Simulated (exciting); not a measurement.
Consider AgClO3, space group R3m.

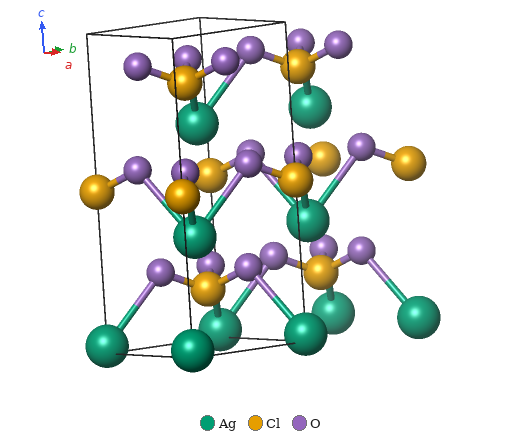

The structure (silver teal, chlorine orange, oxygen purple). Bonds to atoms that aren't drawn are left out. 1×2×1 conventional cells are drawn. Some periodic images of atoms are drawn too.

```
Ag Cl O
1.0
     2.74666    1.58578    2.94042
    -2.74666    1.58578    2.94042
     0.00000   -3.17157    2.94042
Ag Cl O
1 1 3
Direct
  0.02334 0.02334 0.02334
  0.50548 0.50548 0.50548
  0.42309 0.42309 0.86499
  0.42309 0.86499 0.42309
  0.86499 0.42309 0.42309
```

Absorber: atom 1, with 3 O at 2.59 Å and 6 O at 2.95 Å (9-fold, site symmetry 3m). Method: exciting, all-electron LAPW+lo, LDA, exchange and screened direct term (singlet BSE), 3×3×3 shifted k points, 28 conduction bands, |G+q| up to 3 bohr⁻¹ (2 in the exchange term), full RPA screening with nempty = 54, Lorentzian half width 1.2 eV.

Predict the Ag L₃ near-edge structure at this level.

Bound core exciton? Yes on this mesh: the first bright state (over 5 % of the brightest) lies at -1.83 eV from the Kohn–Sham onset and at -2.15 eV from the lowest bare transition of its own mesh. Maxima (height): -1.7 eV (0.16), 9.1 eV (1.00) and 15.0 eV (0.95).

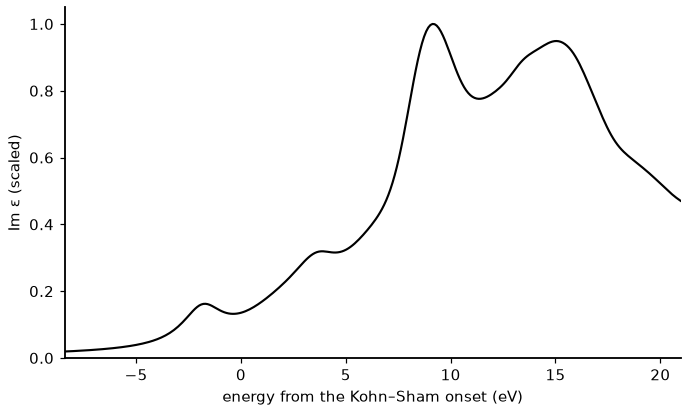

Energy from the Kohn–Sham onset, core level to the lowest empty state found on the meshes used; Im ε in relative units.

Binding energies aren't converged on 27 k points, and fine structure above the first lines is partly noise of the mesh. Exchange and the short-range direct term aren't converged in the kernel cutoff. The zero comes from the unshifted 4×4×4 ground-state mesh; it is exact only where the band minimum lies on that mesh. The conduction states carry no spin here, so the exchange coupling to the spinor core hole is only partly held. This core level is treated alone, with no coupling to its spin–orbit partner. The Kohn–Sham onset, 3282 eV, is no photon energy (tabulated edge of the element: 3351 eV): the scale needs a rigid shift. No quasiparticle correction widens the gap or stretches the bands. Vibrations and energy-dependent lifetimes are left out. The structure is a Materials Project entry, computed there, and may be a hypothetical form.

Measured cost of this study's runs, whether or not they are used above (exciting, LDA, LAPW, AgClO3, 5 atoms), on shared hosts:

| run | k-mesh | empty bands | hardware | runs | wall time |
| --- | --- | --- | --- | --- | --- |
| SCF | 4×4×4 | – | 4 MPI ranks of Intel Xeon at 2.70GHz | 2 | 3.4 to 3.5 min each |
| core-level BSE | 3×3×3 | 28 | 4 MPI ranks of Intel Xeon at 2.70GHz | 2 | 13 to 23 min each |
| independent-particle core spectrum, from stored matrix elements | 3×3×3 | 28 | 4 threads of Intel Xeon at 2.70GHz | 1 | 3 s |
| core-level BSE without the direct term, from stored matrix elements | 3×3×3 | 28 | 4 threads of Intel Xeon at 2.70GHz | 1 | 33 s |
| SCF (altered settings) | 4×4×4 | – | 4 MPI ranks of Intel Xeon at 2.70GHz | 1 | 3.5 min |
| core-level BSE (altered settings) | 2×2×2 | 28 | 4 MPI ranks of Intel Xeon at 2.70GHz | 1 | 2.6 min |

Each time is that of one step. Some steps read the files of earlier runs, which need not all be listed here.

[Banner, clock and machine lines of the logs are left out without a mark of their own.]

[Logs are printed without paths, hosts, clocks, repeated set-up lines and the standing remarks that a program may print on its own settings, such as how far it seeks lower states.]

[Hosts, paths, dates, database ids (printed as entryN), source tags and the programs' standing remarks are cut or masked in the printed files.]
